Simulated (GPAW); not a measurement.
# X-ray absorption near the Ti K edge of TiPd

TiPd in the cubic space group Pm3̄m; a = 3.180 Å. Nearest to the absorbing atom are eight Pd at 2.75 Å and six Ti at 3.18 Å. GPAW gave the spectrum, with LDA and dipole transitions into the empty bands. One of the 8 atoms of the repeated cell carries a core hole, and the excited electron sits in the lowest empty state. Each line is drawn as a Gaussian of 0.94 eV full width that widens to 3.5 eV at 25 eV.

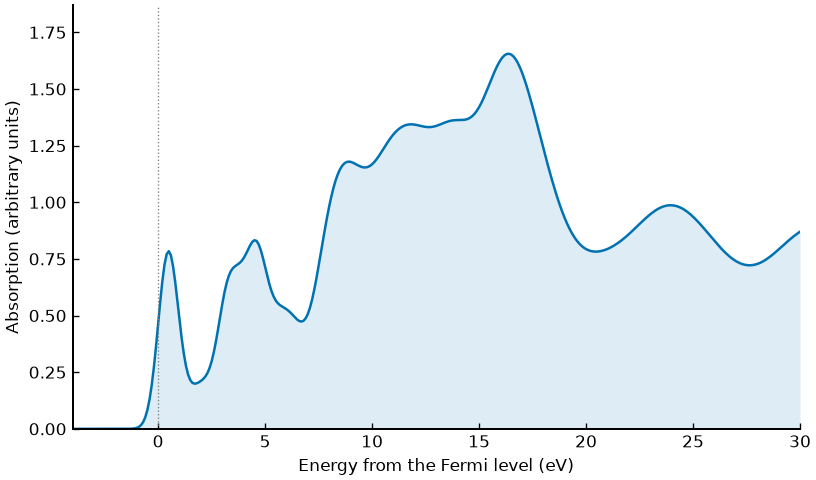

A K edge shows transitions from the 1s level into empty p states on the absorbing atom. The curve peaks 16.4 eV above the Fermi level; further maxima stand at 0.5 eV, 4.5 eV, 8.9 eV and 24.0 eV. Half of the greatest height is reached at 4.4 eV. Quadrupole transitions into the 3d states, which add to the pre-edge, are left out. Only 5.5 Å part a hole from its images, so a larger cell could change the shape somewhat.

Values given without a source come from calculations.

Wall times of the underlying runs (GPAW, LDA, TiPd, cutoff 430 eV), all on 2 MPI ranks of Arm Neoverse V2, shared host:

| run | atoms | k-mesh | spectrum's k-mesh | empty bands | core hole | wall time |
| --- | --- | --- | --- | --- | --- | --- |
| SCF | 2 | 8×8×8 | – | – | – | 6.6 s |
| core-level spectrum | 8 | 6×6×6 | 6×6×6 | 120 | XCH | 5.7 min |
